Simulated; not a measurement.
# K2S (Fm-3m): refractive index against wavelength

The refractive index of K2S (Fm-3m) below the direct gap (2.60 eV on the mesh) is read from one computed spectrum, n = √(Re ε).

The structure is cubic, space group Fm-3m (No. 225). Conventional cell: a = 7.391 Å, b = 7.391 Å, c = 7.391 Å, α = 90.00°, β = 90.00°, γ = 90.00°. K on site c has 4 S at 3.20 Å as nearest neighbours. S on site a is surrounded by 8 K at 3.20 Å.

Method: PBE, independent particles, k-mesh 6×6×6 with interpolation inside its cells, Gaussian parameter 0.1 eV.

Launch of the response step: `dft run input.yaml --threads 4 --pin off --max-ram 8192MiB --backend cpu --events-out ev --progress --plain --runs-dir out`. The run took 11 s, on 4 threads of Intel(R) Xeon(R) Platinum 8259CL CPU @ 2.50GHz (Skylake/Cascade Lake), on a shared host.

| wavelength (nm) | photon energy E (eV) | n |
| --- | --- | --- |
| 3000 | 0.413 | 1.8758 |
| 2000 | 0.620 | 1.8809 |
| 1550 | 0.800 | 1.8872 |
| 1310 | 0.946 | 1.8936 |
| 1064 | 1.165 | 1.9058 |
| 850 | 1.459 | 1.9278 |
| 700 | 1.771 | ? |

In the single-oscillator model n² − 1 = E₀E_d/(E₀² − E²), so 1/(n² − 1) = E₀/E_d − E²/(E₀E_d) is linear in E².

Working, on the rows shown:

| x = E² (eV²) | y = 1/(n² − 1) |
| --- | --- |
| 0.170801 | 0.397042 |
| 0.384302 | 0.394044 |
| 0.639837 | 0.390393 |
| 0.895757 | 0.386739 |
| 1.35784 | 0.379929 |
| 2.12762 | 0.368133 |

Means: x̄ = 0.92936, ȳ = 0.38605. Σ(x − x̄)(y − ȳ) = -0.03807, Σ(x − x̄)² = 2.577. Slope = -0.03807 / 2.577 = -0.01477; intercept = ȳ − slope · x̄ = 0.39978. Turned back into n, the line misses the rows shown by at most 0.00041.

Task: Predict the last column of the withheld row from the fit.

Result: At x = 3.1372 the line gives y = 0.35343, that is 1.9569. The run gave 1.9608, so the extrapolation is off by 0.0039, 5 % of the range in the table.

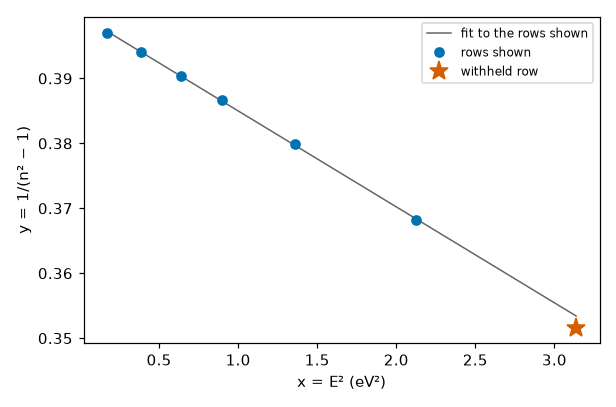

Refitted with all rows, the slope is -0.01531 and the intercept 0.40017. These give E₀ = √(intercept/−slope) = 5.11 eV and E_d = E₀/intercept = 12.8 eV; E₀ is 2.0 times the direct gap. The electronic limit at long wavelengths, without lattice vibrations, is n = √(1 + 1/intercept) = 1.871. Excitons are left out and so are local fields; PBE gaps are as a rule too small.
